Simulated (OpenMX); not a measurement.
System: Ba.

Input file:

```
from ase.io import read
from ase.calculators.openmx import OpenMX
from ase.calculators.mixing import SumCalculator
from dftd4.ase import DFTD4

atoms = read('POSCAR')

def calculator():
    omx = OpenMX(
        label='Ba',
        command='openmx',
        nohup=True,
        xc='GGA-PBE',
        kpts=(9, 9, 9),
        system_currentdirectory='./',
        data_path='./DFT_DATA13',
        level_of_fileout=1,
        definition_of_atomic_species=[['Ba', 'Ba10.0-s3p2d1', 'Ba_PBE13']],
        atoms_speciesandcoordinates_unit='Ang',
        atoms_speciesandcoordinates=[['1', 'Ba', '0', '0', '0', 5.0, 5.0]],
        scf_spinpolarization='off',
        scf_electronictemperature=580.226,
        scf_energycutoff=300.0,
        scf_maxiter=100,
        scf_eigenvaluesolver='band',
        scf_mixing_type='rmm-diisk',
        scf_init_mixing_weight=0.05,
        scf_min_mixing_weight=0.001,
        scf_max_mixing_weight=0.3,
        scf_mixing_history=25,
        scf_mixing_startpulay=8,
        scf_criterion=1e-08,
        voronoi_charge=True,
        energy_decomposition=True,
    )
    return SumCalculator([omx, DFTD4(method='pbe')])

atoms.calc = calculator()
print('forces_eV_A', atoms.get_forces().round(6).tolist())
print('energy_eV', round(atoms.get_potential_energy(), 6))
print('dispersion_eV', round(atoms.calc.mixer.calcs[1].get_potential_energy(atoms), 6))
```

Command:

```sh
python run.py > run.log
```

Below, planes, directions and counts refer to the conventional cell (a = 5.01 Å, b = 5.01 Å, c = 5.01 Å, α = 90.00°, β = 90.00°, γ = 90.00°).

Space group Im-3m.

All numbers below come from OpenMX Kohn-Sham DFT of a periodic cell, PBE with D4, OpenMX 2013 PBE set in OpenMX 3.8.5.

### Predict the valence pseudo-density between the atoms.

Ba–Ba (4.34 Å): ρ at the midpoint is about 0.04 e/Å³.

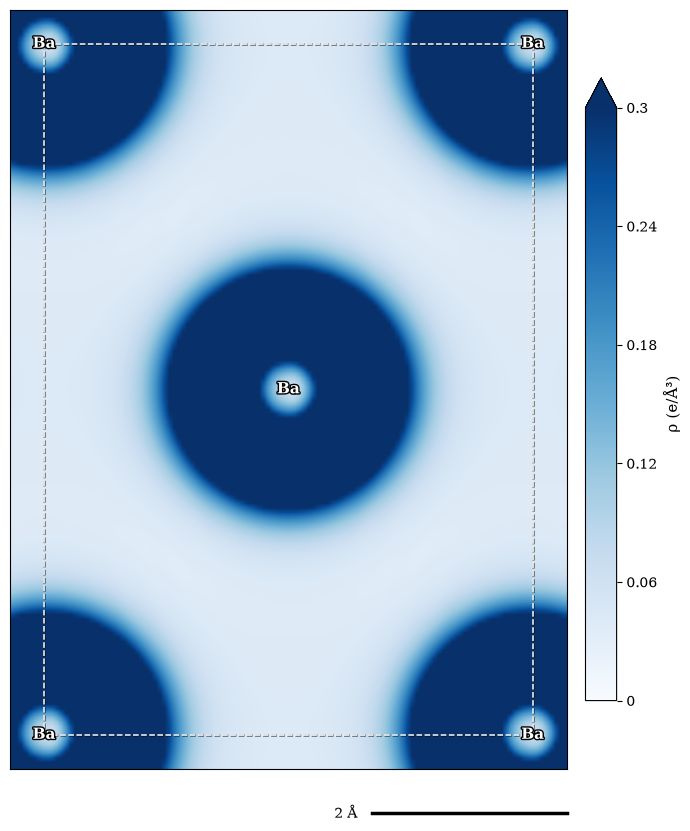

Computed valence pseudo-density on the (110) plane of the conventional cell. 

In a pseudopotential calculation such maps are meaningful between the atoms, not at the nuclei.

Run time: the OpenMX run behind this took 68 s of wall time on one thread of Arm Neoverse V1. The host was shared with other jobs.
